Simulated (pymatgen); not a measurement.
# What a change of the lattice constants does to the lines of Sc₅In₄Ni₂

Sc₅In₄Ni₂ in the orthorhombic space group Pbam, with a = 8.006 Å, b = 18.671 Å and c = 3.609 Å (computed by DFT). Kinematic patterns for X-rays of 0.8266 Å, computed for this cell and for copies with all axes scaled by −2.0 % and +0.5 %.

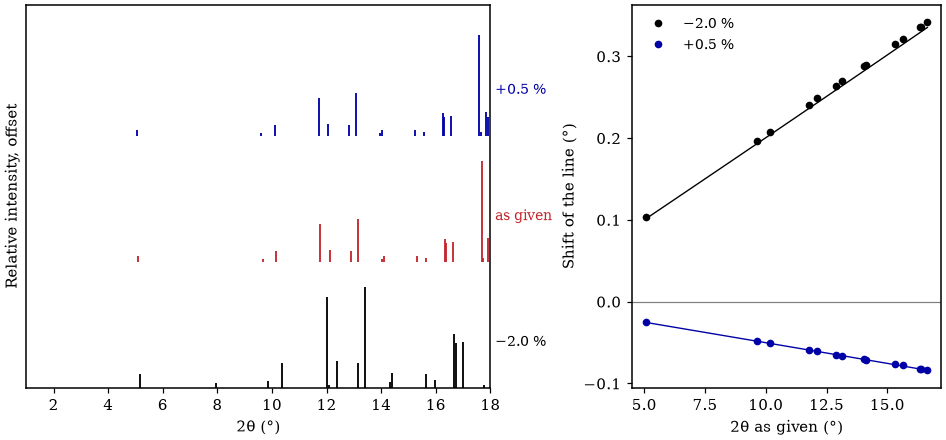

When every axis shrinks by 2.0 %, (020) at 5.08° moves by 0.10° and (041) at 16.65° by 0.34°. Differentiating Bragg's law gives Δ(2θ) = −2 tan θ · Δd/d (the curves on the right), so the same strain shifts lines at high angles most. That's why lattice constants are best taken from them. Whether Sc₅In₄Ni₂ takes this structure at room conditions isn't tested here.

Run times and hardware (pymatgen, X-ray powder pattern, Sc5In4Ni2): 3 runs, 1.7 to 1.8 s each, on 1 thread of Arm Neoverse V1, shared host.
